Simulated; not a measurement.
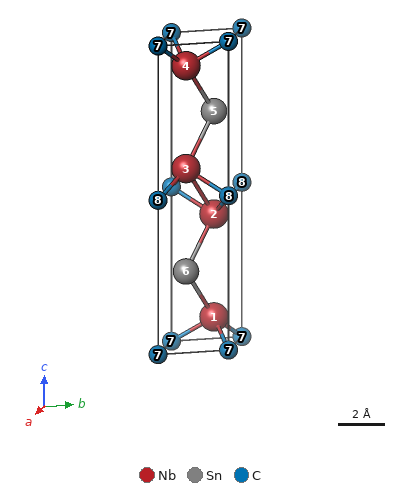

Figure 1. The input geometry (ball-and-stick view of the cell of the calculation, seen slightly off an axis; atoms are numbered from 1 in the order of the input). An atom can appear more than once, as a periodic image.

Single-point calculation of Nb₂SnC

Nb₂SnC (P6₃/mmc, 8 atoms in the cell), computed with DFT PBE, scalar-relativistic, plane waves, PAW, no spin polarisation.

The structure derives from a Materials Project entry. Figures and captions count atoms from 1; the log counts them from 0 in places.

The input
```yaml
crystal:
  lattice:
    - [3.2832070688, 0.0, 0.0]
    - [-1.6416035344, 2.8433407275, 0.0]
    - [0.0, 0.0, 13.76861158]
  atoms:
    - { symbol: Nb, position: [0.33333333, 0.66666667, 0.08331571] }
    - { symbol: Nb, position: [0.33333333, 0.66666667, 0.41668429] }
    - { symbol: Nb, position: [0.66666667, 0.33333333, 0.58331571] }
    - { symbol: Nb, position: [0.66666667, 0.33333333, 0.91668429] }
    - { symbol: Sn, position: [0.33333333, 0.66666667, 0.75] }
    - { symbol: Sn, position: [0.66666667, 0.33333333, 0.25] }
    - { symbol: C, position: [0.0, 0.0, 0.0] }
    - { symbol: C, position: [0.0, 0.0, 0.5] }
basis:
  ecutwfc: 420
  fft_grid_basis: typed
kpoints:
  mp_grid: { grid: [12, 12, 4] }
hamiltonian:
  xc: pbe
  pseudopotentials: { kind: paw }
scf:
  occupations: { method: gaussian, width: 0.05 }
output:
  forces: true
  stress: true
  eigenvalues: true
  bader: true
  write_density: true
  volumetric_format: npy
  elf: true
```

Run on 2 threads of Arm Neoverse N1, 98 GiB of memory available, shared host.

Launched with:
```bash
dft run input.yaml --threads 2 --pin off --max-ram 4096MiB --backend cpu --events-out ev --progress --plain --runs-dir out
```

Log
```
Engine: dft, aarch64-unknown-linux-gnu
Pseudopotentials: kind: paw
Pseudopotential: Nb, paw, valence charge 13, recommended cutoff 420 eV (normal), Nb.paw
Pseudopotential: Sn, paw, valence charge 14, recommended cutoff 420 eV (normal), Sn.paw
Pseudopotential: C, paw, valence charge 4, recommended cutoff 420 eV (normal), C.paw
Functional definition: PBE
  parameter kappa = 0.804
  parameter beta = 0.06672455060314922
  exchange = pbe_x(kappa = kappa, mu = beta*pi^2/3)
  correlation = pbe_c(beta = beta)
Crystal: 8 atoms, lattice volume = 128.534 Å³
Basis set: ecut = 420 eV, 2567 PW (Γ), exchange–correlation on 48×48×192 points (8 copies of the dense FFT grid, shifted against one another)
Bands: 53, of which v1, the nominal top of the filled ones, is band 44 counted from 1 (43 counted from 0)
Symmetry: 24 space group operations
Space group: P63/mmc (ITA 194), of the structure as read, at distance tolerance 5.0e-5 Å
k-points: 57 of 576
Non-local potential: Nb, projectors of the file, l = 0: 3, l = 1: 2, l = 2: 2, l = 3: 1
Non-local potential: Sn, projectors of the file, l = 0: 2, l = 1: 2, l = 2: 2, l = 3: 2
Non-local potential: C, projectors of the file, l = 0: 2, l = 1: 2, l = 2: 1
PAW form: soft (Blöchl's): semilocal exchange-correlation on the pseudo side does not see the compensation charge
PAW one-centre angular grid: Nb, 590 points (default); XC on 64 Gauss nodes
PAW one-centre angular grid: Sn, 590 points (default); XC on 64 Gauss nodes
PAW one-centre angular grid: C, 110 points (default); XC on 64 Gauss nodes
Initial density: superposition of atomic densities (neutral atoms: chi_scale 0, normalization atom), corrected by the library's trained network
Initial wavefunctions: pseudopotential atomic-orbital guess
Functional: x = pbe(κ = 0.804, μ = 0.2195149727645171), c = pbe(β = 0.06672455060314922)
SCF iter   1: F=—  HF=-30763.022670 eV  |F-HF|=—  |Δ(HF+E_count)|=         —  Δρ=3.75e-3  dr2=8.36e-3  ethr=1.77e-3  ⟨swp⟩=6.2  Hψ=11067  notcnv=0  defer=2
preconditioner: auto → Kerker (q_TF=auto, 2.561 Å⁻¹)  [metal: Δε(μ)=0.003 eV  Ē_g=12.324 eV  σ=0.050 eV  W_gap=0.04  n_scr=40 (ndim 8)  ℏωp=24.5 eV  f_vac=0.000  D(μ)=5.06/eV (n_scr^D=52)]
SCF iter   2: F=—  HF=-30763.023860 eV  |F-HF|=—  |Δ(HF+E_count)|=   1.19e-3  Δρ=2.19e-3  dr2=2.95e-3  ethr=9.50e-6  ⟨swp⟩=2.4  Hψ=4956  notcnv=0  defer=17
SCF iter   3: F=—  HF=-30763.024150 eV  |F-HF|=—  |Δ(HF+E_count)|=   2.90e-4  Δρ=2.99e-4  dr2=1.26e-4  ethr=3.35e-6  ⟨swp⟩=2.3  Hψ=4990  notcnv=0  defer=17
SCF iter   4: F=—  HF=-30763.024137 eV  |F-HF|=—  |Δ(HF+E_count)|=   1.36e-5  Δρ=8.13e-5  dr2=9.02e-6  ethr=1.43e-7  ⟨swp⟩=2.0  Hψ=4324  notcnv=0  defer=17
SCF iter   5: F=—  HF=-30763.024161 eV  |F-HF|=—  |Δ(HF+E_count)|=   2.41e-5  Δρ=1.75e-5  dr2=3.81e-7  ethr=1.02e-8  ⟨swp⟩=2.1  Hψ=3983  notcnv=0  defer=17
SCF iter   6: F=-30763.024161 eV  HF=-30763.024161 eV  |F-HF|=8.43e-9  |Δ(HF+E_count)|=   4.27e-8  Δρ=3.58e-6  dr2=2.17e-8  ethr=1.14e-10  ⟨swp⟩=9.3  Hψ=12004  notcnv=0
SCF 1 converged in 6 iterations: F = -30763.024161 eV  dr2 = 2.17e-8
  greatest PAW one-centre occupation: 0.998 electrons in one spin orbital (limit 2), on the Nb atom at site 3 (counted from 0), in its partial waves of l = 0
```

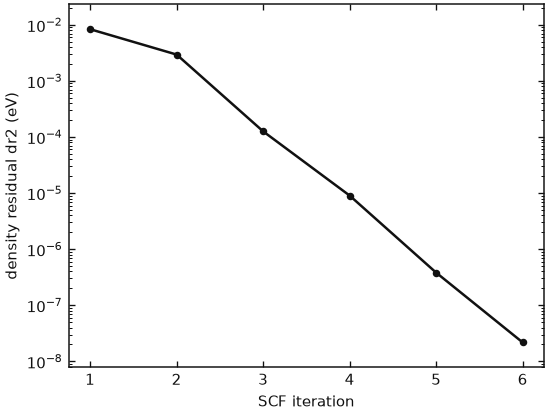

Figure 2. Convergence of the self-consistent field: density residual dr2 against the SCF iteration. The residual falls at every step.

```
SCF converged after 6 iterations
Free energy (F): -30763.024161 eV
Harris-Foulkes:  -30763.024161 eV  (|F-HF|=8.43e-9)
Internal energy: -30763.017803 eV  (E = F + TS)
E sigma→0 (E₀):  -30763.020982 eV
Entropy (-TS):   -0.006357 eV (-0.795 meV/atom)
Fermi energy:    16.471458 eV
--- Per-component energies (eV) ---
  E_band       = -339.963419
  E_kinetic    = 2130.233767
  E_local      = -4420.961414  (includes V_loc(G=0)·N_el)
  E_nonlocal   = 465.062023
  E_hartree    = 1904.496374
  E_xc         = -1565.674663
  E_vxc        = -1166.793106  (∫ρ·V_xc dr)
  E_paw        = -20766.138623  (= ΣΔE_a)
  E_vpaw       = -1156.497312  (= ΣTr[D̂ρ^β])
  E_aug_tail   = 0.000042  (compensation charges beyond the density's cutoff)
  E_ewald      = -8510.035309
  E_smearing   = -0.006357  (= −TS)
  E_closure    = 0.000000  (closes the sum)
  Σ components = -30763.024161   (vs F -30763.024161, Δ=0.00e0)
--- Forces (eV/Å), atoms counted from 1 ---
  atom   1  Nb    -0.00000000     0.00000000    -0.35759968
  atom   2  Nb    -0.00000000     0.00000000     0.35759968
  atom   3  Nb     0.00000000    -0.00000000    -0.35759968
  atom   4  Nb     0.00000000    -0.00000000     0.35759968
  atom   5  Sn     0.00000000     0.00000000     0.00000000
  atom   6  Sn     0.00000000    -0.00000000     0.00000000
  atom   7  C     -0.00000000    -0.00000000     0.00000000
  atom   8  C     -0.00000000    -0.00000000     0.00000000
  max |Σ_I F_I| component: 2.78e-17 eV/Å
--- Stress (GPa, compression-positive) ---
       -1.430140      -0.000000       0.000000
       -0.000000      -1.430140       0.000000
        0.000000       0.000000      -0.060352
  P = ⅓ Tr σ = -0.9735 GPa (-9.735 kbar)
--- Band table (eV; the first three rows and the last of 57) ---
  k-point 0: bands = ["-38.8500", "-38.8499", "-38.7439", "-38.7437", "-15.2898", "-15.2822", "-14.7461", "-14.7461", "-14.7461", "-14.7461", "-14.6875", "-14.6788", "-14.6440", "-14.6440", "-14.6439", "-14.6439", "-5.0854", "-5.0854", "-5.0853", "-5.0853", "-5.0018", "-5.0014", "-4.9185", "-4.9185", "-4.9184", "-4.9184", "4.4394", "4.7601", "5.9587", "6.5784", "9.9316", "10.6498", "12.1293", "12.1293", "12.1626", "12.1626", "12.8593", "13.6231", "15.6537", "15.6537", "15.6730", "15.6730", "15.8903", "16.1346", "16.9625", "16.9625", "17.2313", "17.2313", "18.3965", "18.3965", "18.4452", "18.4452", "19.3776"]
  k-point 1: bands = ["-38.8500", "-38.8499", "-38.7439", "-38.7437", "-15.2887", "-15.2833", "-14.7461", "-14.7461", "-14.7461", "-14.7461", "-14.6862", "-14.6801", "-14.6440", "-14.6440", "-14.6439", "-14.6439", "-5.0853", "-5.0853", "-5.0853", "-5.0853", "-5.0017", "-5.0014", "-4.9185", "-4.9185", "-4.9184", "-4.9184", "4.4762", "4.6984", "6.0591", "6.4918", "10.0306", "10.5329", "12.1341", "12.1341", "12.1576", "12.1576", "12.9808", "13.5146", "15.6566", "15.6566", "15.6703", "15.6703", "15.9342", "16.1052", "16.9986", "16.9986", "17.1881", "17.1881", "18.4039", "18.4039", "18.4383", "18.4383", "19.3857"]
  k-point 2: bands = ["-38.8499", "-38.8499", "-38.7438", "-38.7438", "-15.2860", "-15.2860", "-14.7461", "-14.7461", "-14.7461", "-14.7461", "-14.6831", "-14.6831", "-14.6440", "-14.6440", "-14.6440", "-14.6440", "-5.0853", "-5.0853", "-5.0853", "-5.0853", "-5.0016", "-5.0016", "-4.9184", "-4.9184", "-4.9184", "-4.9184", "4.5759", "4.5759", "6.2814", "6.2814", "10.2736", "10.2736", "12.1458", "12.1458", "12.1458", "12.1458", "13.2536", "13.2536", "15.6636", "15.6636", "15.6636", "15.6636", "16.0268", "16.0268", "17.0898", "17.0898", "17.0898", "17.0898", "18.4213", "18.4213", "18.4213", "18.4213", "19.4092"]
  k-point 56: bands = ["-38.7481", "-38.7481", "-38.7480", "-38.7480", "-15.1545", "-15.1545", "-15.1485", "-15.1485", "-15.1478", "-15.1478", "-14.8702", "-14.8702", "-14.7321", "-14.7321", "-14.7320", "-14.7320", "-5.0033", "-5.0033", "-4.9975", "-4.9975", "-4.9871", "-4.9871", "-4.9795", "-4.9795", "-4.8781", "-4.8781", "5.6106", "5.6106", "10.2168", "10.2168", "11.4847", "11.4847", "11.8679", "11.8679", "12.4564", "12.4564", "13.1314", "13.1314", "13.3306", "13.3306", "13.9563", "13.9563", "15.5070", "15.5070", "16.2460", "16.2460", "17.6328", "17.6328", "18.0849", "18.0849", "18.6004", "18.6004", "19.5642"]
--- Bader charges: 8 sites ---
  site symbol  charge [e]  shift [e]
     0     Nb      1.1928     0.0008
     1     Nb      1.1928     0.0008
     2     Nb      1.1928     0.0008
     3     Nb      1.1928     0.0008
     4     Sn     -0.5858     0.0000
     5     Sn     -0.5858     0.0000
     6      C     -1.7997     0.0016
     7      C     -1.7997     0.0016
  estimated error of the sums over rays = 5.4e-4 e
```

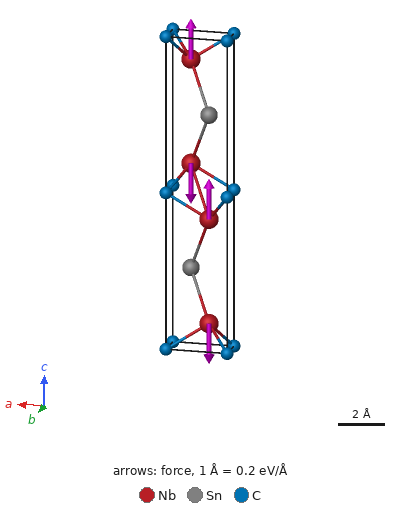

Figure 3. Forces on the atoms as pink arrows (ball-and-stick view of the cell of the calculation, seen at an oblique angle). The largest act on all 4 Nb atoms (0.36 eV/Å). Atoms are counted from 1 in the order of the input and aren't labelled in the picture. The geometry is not a stationary point of this energy.

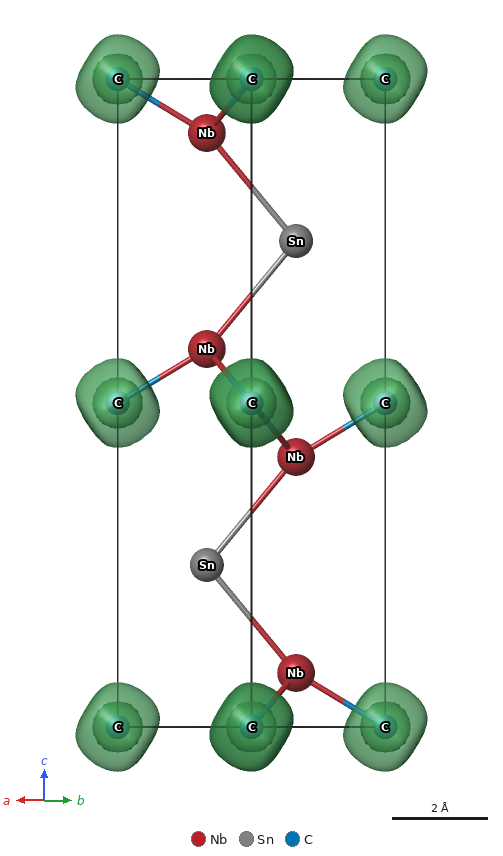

Figure 4. Isosurface of the ELF at 0.7 (green), seen along [110]. Core shells and regions of very low density are left out. Sticks mark near contacts. The outline is the cell set on symmetry axes. Profiles from the grid: Nb–C (2.22 Å): the ELF is about 0.25 at the midpoint; no shared pair; the contact is polar. Nb–Nb (2.98 Å): the ELF is about 0.25 at the midpoint (no shared electron pair). In a PAW calculation such maps are meaningful between the atoms, not at the nuclei.

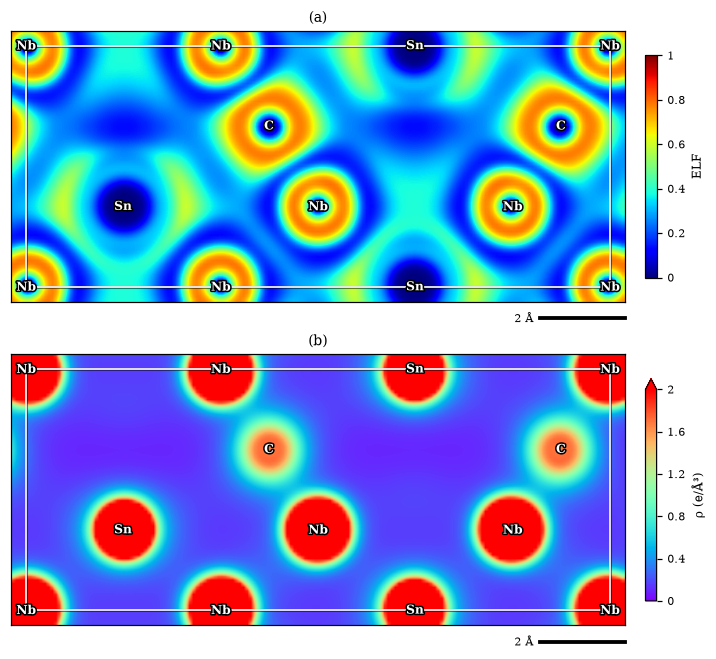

Figure 5. (a) ELF; (b) valence charge density (pseudo) on the (110) plane of the conventional cell. Atoms in the plane: Nb, Sn and C. Nb–C (2.22 Å): ρ is about 0.58 e/Å³ halfway; the ELF is about 0.25 at the midpoint; a polar contact without a shared pair, in a metal. Nb–Nb (2.98 Å): the density is about 0.28 e/Å³ at the midpoint; the ELF is about 0.25 at the midpoint (no localised pair between them). Nb–Sn (2.98 Å): ρ is about 0.25 e/Å³ halfway; the ELF is about 0.35 at the midpoint (no shared electron pair). Away from the nuclei the density in this plane falls to 0.1 e/Å³ at its lowest. The strong features right at Nb lie inside the PAW spheres (semicore, d or f shells) and say nothing about bonding.

Results in brief

| quantity | value |
| --- | --- |
| outcome | converged |
| space group (tolerance 0.01 Å) | P6₃/mmc (194) |
| electrons treated | 88 |
| free energy | −30763.0242 eV |
| Fermi energy | 16.471 eV |
| gap on the k-point mesh | none (metallic) |
| pressure | −0.97 GPa |
| largest force (length of the vector) | 0.358 eV/Å |
| wall time | 59 s (CPU time 1.9 min) |
| peak memory | 0.58 GiB |
